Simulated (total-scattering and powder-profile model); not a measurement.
# From distances to a structure

The pair distribution function below belongs to a cubic compound of gallium and antimony in the ratio 1 : 1. It was computed for X-rays, with data up to Q = 22 Å⁻¹. What is the structure, and how long is the edge of its cell?

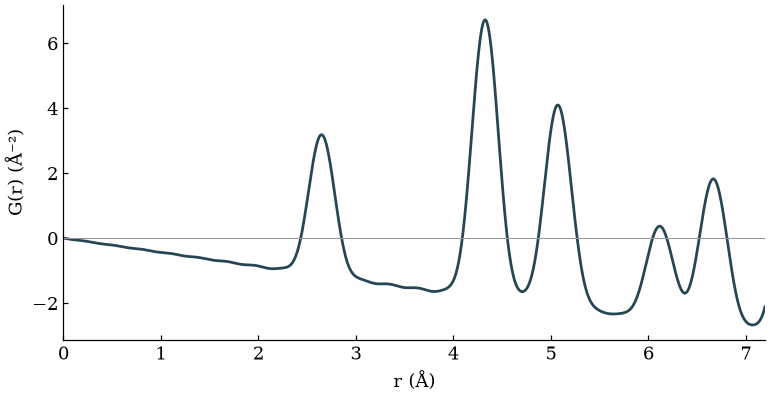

**Solution.** The first three peaks stand at 2.65 Å, 4.33 Å and 5.07 Å, in the ratio 1 : 1.63 : 1.91. For a compound AB the common cubic types give 1 : √2 : √3 (rock salt), 1 : 1.63 : 1.91 (zinc blende) and 1 : 1.15 : 1.63 (caesium chloride), so this is zinc blende. The edge is a = 4r₁/√3 = 6.12 Å; the structure of GaSb used for the curve has 6.118 Å.
